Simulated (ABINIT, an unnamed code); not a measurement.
# Quasiparticle gap of CsPbF3 (Pm-3m) in ABINIT, part 2 of 3

Aim: the G0W0 gap of CsPbF3 (Pm-3m) on PBEsol, step by step.

ABINIT 10.8.3; PBEsol and many-body steps on it, plane waves. Known limits of the many-body steps: not at the basis limit; no spin-orbit coupling; coarse k mesh.

So far. Step 2 (Ground state): The gap is direct, at (0.500, 0.500, 0.500).

**3. Bands along the symmetry lines**

Level of this step: DFT, PBEsol, plane waves, norm-conserving pseudopotentials (ABINIT).

Levels along a band path, at the cheap level, show where the edges lie and whether the meshes to come will hold them.

Contents of run.abi:

```
acell 3*1.0 Angstrom
rprim 
  4.774800000000 0.000000000000 0.000000000000
  0.000000000000 4.774800000000 0.000000000000
  0.000000000000 0.000000000000 4.774800000000
ntypat 3
znucl 55 82 9
natom 5
typat 1 2 3 3 3
xred 
  0.500000000000 0.500000000000 0.500000000000
  0.000000000000 0.000000000000 0.000000000000
  0.500000000000 0.000000000000 0.000000000000
  0.000000000000 0.500000000000 0.000000000000
  0.000000000000 0.000000000000 0.500000000000
pp_dirpath "pseudos"
pseudos "Cs.upf, Pb.upf, F.upf"
ecut 36
iscf -2
irdden 1
kptopt 0
nkpt 50
kpt 
  0.00000000 0.00000000 0.00000000
  0.00000000 0.06250000 0.00000000
  0.00000000 0.12500000 0.00000000
  0.00000000 0.18750000 0.00000000
  0.00000000 0.25000000 0.00000000
  0.00000000 0.31250000 0.00000000
  0.00000000 0.37500000 0.00000000
  0.00000000 0.43750000 0.00000000
  0.00000000 0.50000000 0.00000000
  0.06250000 0.50000000 0.00000000
  0.12500000 0.50000000 0.00000000
  0.18750000 0.50000000 0.00000000
  0.25000000 0.50000000 0.00000000
  0.31250000 0.50000000 0.00000000
  0.37500000 0.50000000 0.00000000
  0.43750000 0.50000000 0.00000000
  0.50000000 0.50000000 0.00000000
  0.43750000 0.43750000 0.00000000
  0.37500000 0.37500000 0.00000000
  0.31250000 0.31250000 0.00000000
  0.25000000 0.25000000 0.00000000
  0.18750000 0.18750000 0.00000000
  0.12500000 0.12500000 0.00000000
  0.06250000 0.06250000 0.00000000
  0.00000000 0.00000000 0.00000000
  0.06250000 0.06250000 0.06250000
  0.12500000 0.12500000 0.12500000
  0.18750000 0.18750000 0.18750000
  0.25000000 0.25000000 0.25000000
  0.31250000 0.31250000 0.31250000
  0.37500000 0.37500000 0.37500000
  0.43750000 0.43750000 0.43750000
  0.50000000 0.50000000 0.50000000
  0.43750000 0.50000000 0.43750000
  0.37500000 0.50000000 0.37500000
  0.31250000 0.50000000 0.31250000
  0.25000000 0.50000000 0.25000000
  0.18750000 0.50000000 0.18750000
  0.12500000 0.50000000 0.12500000
  0.06250000 0.50000000 0.06250000
  0.00000000 0.50000000 0.00000000
  0.50000000 0.50000000 0.50000000
  0.50000000 0.50000000 0.43750000
  0.50000000 0.50000000 0.37500000
  0.50000000 0.50000000 0.31250000
  0.50000000 0.50000000 0.25000000
  0.50000000 0.50000000 0.18750000
  0.50000000 0.50000000 0.12500000
  0.50000000 0.50000000 0.06250000
  0.50000000 0.50000000 0.00000000
istwfk *1
nband 33
nbdbuf 2
tolwfr 1e-08
nstep 40
prtwf 0
prtvol 0
indata_prefix "in"
outdata_prefix "out"
tmpdata_prefix "tmp"
```

The run is started by

```sh
$ OMP_NUM_THREADS=1 mpirun -n 4 abinit run.abi > log
```

Numbers of over 12 decimals in the logs are rounded to 6 here.

Output:

```text
.Version 10.8.3 of ABINIT. v10.8.2 released Aug 2026.

 Symmetries : space group Pm -3 m (#221); Bravais cP (primitive cubic)
[... echo of the input left out ...]
== DATASET  1 ==================================================================
-   mpi_nproc: 4, omp_nthreads: 1 (-1 if OMP is not activated)

--- !DatasetInfo
iteration_state: {dtset: 1, }
dimensions: {natom: 5, nkpt: 50, mband: 33, nsppol: 1, nspinor: 1, nspden: 1, mpw: 7624, }
cutoff_energies: {ecut:  36.0, pawecutdg:  -1.0, }
electrons: {nelect:   5.20000000E+01, charge:   0.00000000E+00, occopt:   1.00000000E+00, tsmear:   1.00000000E-02, }

 Real(R)+Recip(G) space primitive vectors, cartesian coordinates (Bohr,Bohr^-1):
 R(1)=  9.0230643  0.0000000  0.0000000  G(1)=  0.1108271  0.0000000  0.0000000
 R(2)=  0.0000000  9.0230643  0.0000000  G(2)=  0.0000000  0.1108271  0.0000000
 R(3)=  0.0000000  0.0000000  9.0230643  G(3)=  0.0000000  0.0000000  0.1108271
 Unit cell volume ucvol=  7.3461900E+02 bohr^3
 Angles (23,13,12)=  9.00000000E+01  9.00000000E+01  9.00000000E+01 degrees

 getcut: wavevector=  0.0000  0.0000  0.0000  ngfft=  50  50  50
         ecut(hartree)=     36.000   => boxcut(ratio)=   2.05163

--- Pseudopotential description ------------------------------------------------
- Cs Generated using ONCVPSP code by D. R. Hamann
- 55.00000   9.00000  180301                  znucl, zion, pspdat
12 -116133 3 -1 2384                          pspcod,pspxc,lmax,lloc,mmax
     nproj     2     2     2     2
  pspatm : epsatm=   22.12462466
         --- l  ekb(1:nproj) -->
             0    6.214110    0.767882
             1    6.311966    0.793598
             2    3.769790    0.913105
[...]
pspatm: atomic psp has been read  and splines computed

- Pb Generated using ONCVPSP code by D. R. Hamann
- 82.00000  22.00000  180301                  znucl, zion, pspdat
12 -116133 2 -1 1678                          pspcod,pspxc,lmax,lloc,mmax
     nproj     2     2     2     0
  pspatm : epsatm=   27.24616311
         --- l  ekb(1:nproj) -->
[...]
pspatm: atomic psp has been read  and splines computed

- F Generated using ONCVPSP code by D. R. Hamann
-  9.00000   7.00000  180301                  znucl, zion, pspdat
12 -116133 2 -1 832                           pspcod,pspxc,lmax,lloc,mmax
     nproj     2     2     1     0
  pspatm : epsatm=    4.89824381
         --- l  ekb(1:nproj) -->
[...]
2   -2.394754
 pspatm: atomic psp has been read  and splines computed

--------------------------------------------------------------------------------

================================================================================
 prteigrs : about to open file out_EIG
 Non-SCF case, kpt    1 (  0.00000  0.00000  0.00000), residuals and eigenvalues=
  4.32E-09  2.04E-09  2.71E-09  8.98E-09  5.75E-09  6.71E-09  5.98E-09  4.98E-09
[...]
Non-SCF case, kpt   49 (  0.50000  0.50000  0.06250), residuals and eigenvalues=
[...]
Non-SCF case, kpt   50 (  0.50000  0.50000  0.00000), residuals and eigenvalues=
[...]
-5.8242E-03  9.7733E-03  9.7733E-03  1.3162E-02  1.3162E-02  1.4083E-02
  2.4590E-02  1.2069E-01  2.9019E-01  2.9019E-01  3.5761E-01  3.6203E-01
[...]
--- !ResultsGS
iteration_state: {dtset: 1, }
comment   : Summary of ground state results
lattice_vectors:
- [  9.0230643,   0.0000000,   0.0000000, ]
- [  0.0000000,   9.0230643,   0.0000000, ]
- [  0.0000000,   0.0000000,   9.0230643, ]
lattice_lengths: [   9.02306,    9.02306,    9.02306, ]
lattice_angles: [ 90.000,  90.000,  90.000, ] # degrees, (23, 13, 12)
lattice_volume:   7.3461900E+02
convergence: {deltae:  0.000E+00, res2:  0.000E+00, residm:  9.999E-09, diffor:  0.000E+00, }
etotal    :  -3.06829735E+02
entropy   :   0.00000000E+00
fermie    :   1.56530016E-01
cartesian_stress_tensor: null
pressure_GPa: null
xred      :
- [  5.0000E-01,   5.0000E-01,   5.0000E-01, Cs]
- [  0.0000E+00,   0.0000E+00,   0.0000E+00, Pb]
- [  5.0000E-01,   0.0000E+00,   0.0000E+00,  F]
- [  0.0000E+00,   5.0000E-01,   0.0000E+00,  F]
- [  0.0000E+00,   0.0000E+00,   5.0000E-01,  F]
cartesian_forces: null
force_length_stats: {min: null, max: null, mean: null, }

 Integrated electronic density in atomic spheres:
 ------------------------------------------------
 Atom  Sphere_radius  Integrated_density
[...]
================================================================================

 ----iterations are completed or convergence reached----

 Mean square residual over all n,k,spin=   64.904E-10; max=  99.985E-10
 reduced coordinates (array xred) for    5 atoms
[...]
0.000000000000      0.500000000000      0.000000000000
       0.000000000000      0.000000000000      0.500000000000

 cartesian coordinates (angstrom) at end:
    1      2.387400     2.387400     2.387400
    2      0.000000     0.000000     0.000000
    3      2.387400     0.000000     0.000000
    4      0.000000     2.387400     0.000000
    5      0.000000     0.000000     2.387400
 length scales=  1.889726125908  1.889726125908  1.889726125908 bohr
              =  1.000000000000  1.000000000000  1.000000000000 angstroms
 prteigrs : about to open file out_EIG
 Eigenvalues (hartree) for nkpt=  50  k points:
 kpt#   1, nband= 33, wtk=  1.00000, kpt=  0.0000  0.0000  0.0000 (reduced coord)
[...]
kpt#   2, nband= 33, wtk=  1.00000, kpt=  0.0000  0.0625  0.0000 (reduced coord)
[...]
kpt#   3, nband= 33, wtk=  1.00000, kpt=  0.0000  0.1250  0.0000 (reduced coord)
[...]
kpt#  49, nband= 33, wtk=  1.00000, kpt=  0.5000  0.5000  0.0625 (reduced coord)
[...]
0.40391
 kpt#  50, nband= 33, wtk=  1.00000, kpt=  0.5000  0.5000  0.0000 (reduced coord)
[...]
-0.13313   -0.04299   -0.00582    0.00977    0.00977    0.01316    0.01316    0.01408
   0.02459    0.12069    0.29019    0.29019    0.35761    0.36203    0.37319    0.40181
   0.40181

== END DATASET(S) ==============================================================
================================================================================

 -outvars: echo values of variables after computation  --------
            nband          33
             nkpt          50
          spgroup         221
 [... the other variables as echoed above ...]

 Calculation completed.
```

This step gave:

| Item | Value |
| --- | --- |
| gap | 2.534 eV |
| k of the valence top | 0.5, 0.5, 0.5 |
| k of the conduction bottom | 0.5, 0.5, 0.5 |
| least direct gap | 2.534 eV |

The gap is 2.534 eV, as in the run before at this level.

Electronic bands along the path, in eV, zero at the top of the highest filled band:

```csv
point,band 23,band 24,band 25,band 26,band 27,band 28,band 29,band 30
Γ,-3.89,-3.75,-3.75,-3.75,4.36,4.49,4.49,6.28
X,-3.93,-3.84,-3.84,-2.10,3.02,5.16,5.23,5.23
M,-3.90,-3.88,-3.59,-0.98,3.64,3.64,5.47,5.59
Γ,-3.89,-3.75,-3.75,-3.75,4.36,4.49,4.49,6.28
R,-3.58,-3.58,-3.58,0.00,2.53,2.53,2.53,8.09
X,-3.93,-3.84,-3.84,-2.10,3.02,5.16,5.23,5.23
jump to R,-3.58,-3.58,-3.58,0.00,2.53,2.53,2.53,8.09
M,-3.90,-3.88,-3.59,-0.98,3.64,3.64,5.47,5.59
```

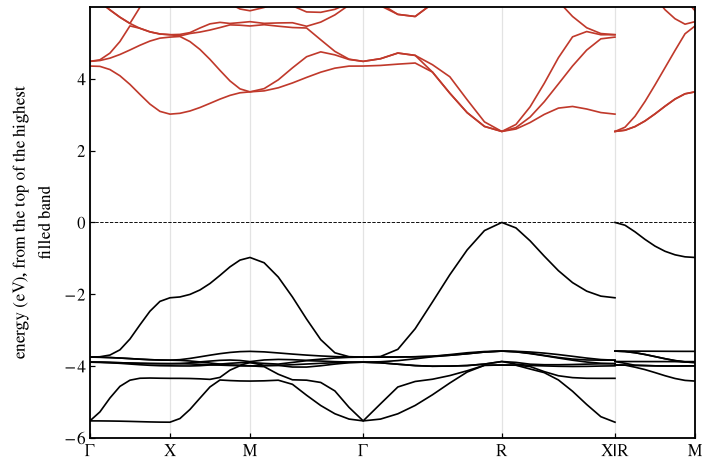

Electronic bands along the path; lines of filled and empty bands in two colours.

**4. Empty states on the mesh, 2×2×2 mesh, 85 bands**

The sums over transitions need many empty states on a uniform mesh; this step solves for them.

Contents of run.abi:

```
acell 3*1.0 Angstrom
rprim 
  4.774800000000 0.000000000000 0.000000000000
  0.000000000000 4.774800000000 0.000000000000
  0.000000000000 0.000000000000 4.774800000000
ntypat 3
znucl 55 82 9
natom 5
typat 1 2 3 3 3
xred 
  0.500000000000 0.500000000000 0.500000000000
  0.000000000000 0.000000000000 0.000000000000
  0.500000000000 0.000000000000 0.000000000000
  0.000000000000 0.500000000000 0.000000000000
  0.000000000000 0.000000000000 0.500000000000
pp_dirpath "pseudos"
pseudos "Cs.upf, Pb.upf, F.upf"
ecut 36
ngkpt 2 2 2
nshiftk 1
shiftk 0 0 0
kptopt 1
chksymbreak 0
iscf -2
irdden 1
istwfk *1
nband 85
nbdbuf 6
tolwfr 1e-09
nstep 60
prtvol 0
indata_prefix "in"
outdata_prefix "out"
tmpdata_prefix "tmp"
```

Output:

```text
.Version 10.8.3 of ABINIT. v10.8.2 released Aug 2026.

 Symmetries : space group Pm -3 m (#221); Bravais cP (primitive cubic)
[... echo of the input left out ...]
== DATASET  1 ==================================================================
-   mpi_nproc: 4, omp_nthreads: 1 (-1 if OMP is not activated)

--- !DatasetInfo
iteration_state: {dtset: 1, }
dimensions: {natom: 5, nkpt: 4, mband: 85, nsppol: 1, nspinor: 1, nspden: 1, mpw: 7624, }
cutoff_energies: {ecut:  36.0, pawecutdg:  -1.0, }
electrons: {nelect:   5.20000000E+01, charge:   0.00000000E+00, occopt:   1.00000000E+00, tsmear:   1.00000000E-02, }

 Real(R)+Recip(G) space primitive vectors, cartesian coordinates (Bohr,Bohr^-1):
 R(1)=  9.0230643  0.0000000  0.0000000  G(1)=  0.1108271  0.0000000  0.0000000
 R(2)=  0.0000000  9.0230643  0.0000000  G(2)=  0.0000000  0.1108271  0.0000000
 R(3)=  0.0000000  0.0000000  9.0230643  G(3)=  0.0000000  0.0000000  0.1108271
 Unit cell volume ucvol=  7.3461900E+02 bohr^3
 Angles (23,13,12)=  9.00000000E+01  9.00000000E+01  9.00000000E+01 degrees

 getcut: wavevector=  0.0000  0.0000  0.0000  ngfft=  50  50  50
         ecut(hartree)=     36.000   => boxcut(ratio)=   2.05163

--- Pseudopotential description ------------------------------------------------
- Cs Generated using ONCVPSP code by D. R. Hamann
- 55.00000   9.00000  180301                  znucl, zion, pspdat
12 -116133 3 -1 2384                          pspcod,pspxc,lmax,lloc,mmax
     nproj     2     2     2     2
  pspatm : epsatm=   22.12462466
         --- l  ekb(1:nproj) -->
             0    6.214110    0.767882
             1    6.311966    0.793598
             2    3.769790    0.913105
[...]
pspatm: atomic psp has been read  and splines computed

- Pb Generated using ONCVPSP code by D. R. Hamann
- 82.00000  22.00000  180301                  znucl, zion, pspdat
12 -116133 2 -1 1678                          pspcod,pspxc,lmax,lloc,mmax
     nproj     2     2     2     0
  pspatm : epsatm=   27.24616311
         --- l  ekb(1:nproj) -->
[...]
pspatm: atomic psp has been read  and splines computed

- F Generated using ONCVPSP code by D. R. Hamann
-  9.00000   7.00000  180301                  znucl, zion, pspdat
12 -116133 2 -1 832                           pspcod,pspxc,lmax,lloc,mmax
     nproj     2     2     1     0
  pspatm : epsatm=    4.89824381
         --- l  ekb(1:nproj) -->
[...]
2   -2.394754
 pspatm: atomic psp has been read  and splines computed

--------------------------------------------------------------------------------

================================================================================
 prteigrs : about to open file out_EIG
 Non-SCF case, kpt    1 (  0.00000  0.00000  0.00000), residuals and eigenvalues=
  7.32E-10  2.32E-10  4.83E-10  7.32E-10  3.84E-10  1.74E-10  3.92E-10  1.42E-10
  4.24E-10  6.67E-10  9.84E-10  6.65E-10  9.02E-10  3.11E-10  4.80E-10  7.46E-10
  2.64E-10  1.79E-10  3.47E-10  7.81E-10  2.29E-10  4.07E-10  6.34E-10  1.76E-10
[...]
9.95E-10  8.97E-09  3.97E-06  3.56E-05  1.23E-04
 -4.9480E+00 -2.8038E+00 -2.8038E+00 -2.8038E+00 -6.7706E-01 -6.6961E-01
 -6.6961E-01 -6.2160E-01 -4.3158E-01 -4.3158E-01 -4.3158E-01 -4.2135E-01
 -4.2135E-01 -1.4006E-01 -1.4006E-01 -1.4006E-01 -6.3490E-02 -4.6566E-02
[...]
1.1574E+00  1.1574E+00  1.1574E+00  1.1996E+00  1.2223E+00  1.2719E+00
  1.2719E+00  1.2719E+00  1.2952E+00  1.2952E+00  1.3428E+00  1.3431E+00
  1.3485E+00
 prteigrs : prtvol=0 or 1, do not print more k-points.

--- !ResultsGS
iteration_state: {dtset: 1, }
comment   : Summary of ground state results
lattice_vectors:
- [  9.0230643,   0.0000000,   0.0000000, ]
- [  0.0000000,   9.0230643,   0.0000000, ]
- [  0.0000000,   0.0000000,   9.0230643, ]
lattice_lengths: [   9.02306,    9.02306,    9.02306, ]
lattice_angles: [ 90.000,  90.000,  90.000, ] # degrees, (23, 13, 12)
lattice_volume:   7.3461900E+02
convergence: {deltae:  0.000E+00, res2:  0.000E+00, residm:  9.981E-10, diffor:  0.000E+00, }
etotal    :  -3.06829735E+02
entropy   :   0.00000000E+00
fermie    :   1.56530016E-01
cartesian_stress_tensor: null
pressure_GPa: null
xred      :
- [  5.0000E-01,   5.0000E-01,   5.0000E-01, Cs]
- [  0.0000E+00,   0.0000E+00,   0.0000E+00, Pb]
- [  5.0000E-01,   0.0000E+00,   0.0000E+00,  F]
- [  0.0000E+00,   5.0000E-01,   0.0000E+00,  F]
- [  0.0000E+00,   0.0000E+00,   5.0000E-01,  F]
cartesian_forces: null
force_length_stats: {min: null, max: null, mean: null, }

 Integrated electronic density in atomic spheres:
 ------------------------------------------------
 Atom  Sphere_radius  Integrated_density
[...]
================================================================================

 ----iterations are completed or convergence reached----

 Mean square residual over all n,k,spin=   49.618E-11; max=  99.806E-11
 reduced coordinates (array xred) for    5 atoms
[...]
0.000000000000      0.500000000000      0.000000000000
       0.000000000000      0.000000000000      0.500000000000

 cartesian coordinates (angstrom) at end:
    1      2.387400     2.387400     2.387400
    2      0.000000     0.000000     0.000000
    3      2.387400     0.000000     0.000000
    4      0.000000     2.387400     0.000000
    5      0.000000     0.000000     2.387400
 length scales=  1.889726125908  1.889726125908  1.889726125908 bohr
              =  1.000000000000  1.000000000000  1.000000000000 angstroms
 prteigrs : about to open file out_EIG
 Eigenvalues (hartree) for nkpt=   4  k points:
 kpt#   1, nband= 85, wtk=  0.12500, kpt=  0.0000  0.0000  0.0000 (reduced coord)
[...]
1.04235    1.05226    1.07015    1.07015    1.07015    1.07871    1.07871    1.07871
   1.15737    1.15737    1.15737    1.19963    1.22229    1.27187    1.27187    1.27187
   1.29517    1.29517    1.34281    1.34308    1.34847
 prteigrs : prtvol=0 or 1, do not print more k-points.

== END DATASET(S) ==============================================================
================================================================================

 -outvars: echo values of variables after computation  --------
            nband          85
             nkpt           4
          spgroup         221
 [... the other variables as echoed above ...]

 Calculation completed.
```

Numbers from this step:

```yaml
gap: 2.534 eV
k_of_the_valence_top: 0.5, 0.5, 0.5
k_of_the_conduction_bottom: 0.5, 0.5, 0.5
least_direct_gap: 2.534 eV
k_points_computed: 4
lowest_point_of_the_top_converged_band_above_the_valence_top: 29.26 eV
```

On this mesh the gap is 2.534 eV.

**5. Screening, 2×2×2 mesh, 79 bands, screening to 98 eV**

The RPA dielectric matrix is built and inverted for each q.

This step: RPA screening on PBEsol, plane waves, norm-conserving pseudopotentials.

run.abi, as its differences from that of step 4:

```diff
@@ -23,10 +23,11 @@
 chksymbreak 0
-iscf -2
-irdden 1
 istwfk *1
-nband 85
-nbdbuf 6
-tolwfr 1e-09
-nstep 60
-prtvol 0
+occopt 1
+irdwfk 1
+optdriver 3
+nband 79
+ecuteps 3.6
+inclvkb 2
+awtr 1
+symchi 1
 indata_prefix "in"
```

Output:

```text
.Version 10.8.3 of ABINIT. v10.8.2 released Aug 2026.

 Symmetries : space group Pm -3 m (#221); Bravais cP (primitive cubic)
[... echo of the input left out ...]
== DATASET  1 ==================================================================
-   mpi_nproc: 4, omp_nthreads: 1 (-1 if OMP is not activated)

--- !DatasetInfo
iteration_state: {dtset: 1, }
dimensions: {natom: 5, nkpt: 4, mband: 79, nsppol: 1, nspinor: 1, nspden: 1, mpw: 7624, }
cutoff_energies: {ecut:  36.0, pawecutdg:  -1.0, }
electrons: {nelect:   5.20000000E+01, charge:   0.00000000E+00, occopt:   1.00000000E+00, tsmear:   1.00000000E-02, }

 SCREENING: Calculation of the susceptibility and dielectric matrices

 Based on a program developped by R.W. Godby, V. Olevano, G. Onida, and L. Reining.
 Incorporated in ABINIT by V. Olevano, G.-M. Rignanese, and M. Torrent.
.Using double precision arithmetic ; gwpc =  8

[... cell and pseudopotentials left out ...]
--------------------------------------------------------------------------------

 ==== K-mesh for the wavefunctions ====
 Number of points in the irreducible wedge :     4
[... list of points left out ...]
 Together with 48 symmetry operations and time-reversal symmetry
 yields     8 points in the full Brillouin Zone.

 ==== Q-mesh for the screening function ====
 Number of points in the irreducible wedge :     4
[... list of points left out ...]
 Together with 48 symmetry operations and time-reversal symmetry
 yields     8 points in the full Brillouin Zone.

 setmesh: FFT mesh size selected  =    32x   32x   32
          total number of points  =        32768

 vcoul_init : cutoff-mode = AUXILIARY_FUNCTION
 q-points for optical limit:   1
     1)      0.000010    0.000020    0.000030

- screening: taking advantage of time-reversal symmetry
- Maximum band index for partially occupied states nbvw = 26
- Remaining bands to be divided among processors   nbcw = 53
- Number of bands treated by each node ~13

 Number of electrons calculated from density =   52.0000; Expected =   52.0000
 average of density, n =  0.070785
 r_s =    1.4997
 omega_plasma =   25.6641 [eV]

 calculating chi0 at frequencies [eV] :
  1    0.000000E+00    0.000000E+00
  2    0.000000E+00    2.566411E+01

--------------------------------------------------------------------------------
  q-point number  1        q = ( 0.000000, 0.000000, 0.000000) [r.l.u.]
--------------------------------------------------------------------------------
[... chi0 elements left out ...]
 For q-point:  0.000010 0.000020 0.000030
  dielectric constant =   4.4437
  dielectric constant without local fields =   5.0498

  Average fulfillment of the sum rule on Im[epsilon] for q-point    1 :     33.72  [%]
[... wings left out ...]
  q-point number  2        q = ( 0.500000, 0.000000, 0.000000) [r.l.u.]
--------------------------------------------------------------------------------
[... chi0 elements left out ...]
  Average fulfillment of the sum rule on Im[epsilon] for q-point    2 :     42.52  [%]

 [... 2 further q-points ...]
```

This step gave:

```yaml
eps_infinity_with_local_fields_on_this_mesh_along_the_program_s_q_direction: 4.444
the_same_without_local_fields: 5.050
plasma_frequency: 25.66 eV
plane_waves_in_the_screening_matrix: 251
```

Local fields lower ε∞ by 12 %. On a Γ-centred mesh this coarse the value itself is usually too large, while a short band sum pulls it down.

(Part 2 of 3 ends here.)

[Paths, hosts, dates, memory and timing lines, banners, echoed tables and standing remarks are left out of the program output.]

[Logs are printed without paths, hosts, clocks, repeated set-up lines and the standing remarks that a program may print on its own settings, such as how far it seeks lower states.]

[Runs of the session that timed out or met a known fault of the program may be left out.]

[Hosts, paths, dates, database ids (printed as entryN), source tags and the programs' standing remarks are cut or masked in the printed files.]

[G0W0 gaps are taken among the corrected bands and points alone; a level outside them can change the order at an edge.]

[Where the unnamed code stands beside ABINIT at settings called matched, ABINIT's density can come from a denser mesh and the files from another edition; pairs whose starting gaps differed by over 0.03 eV were left out, so agreement reads better than it is.]
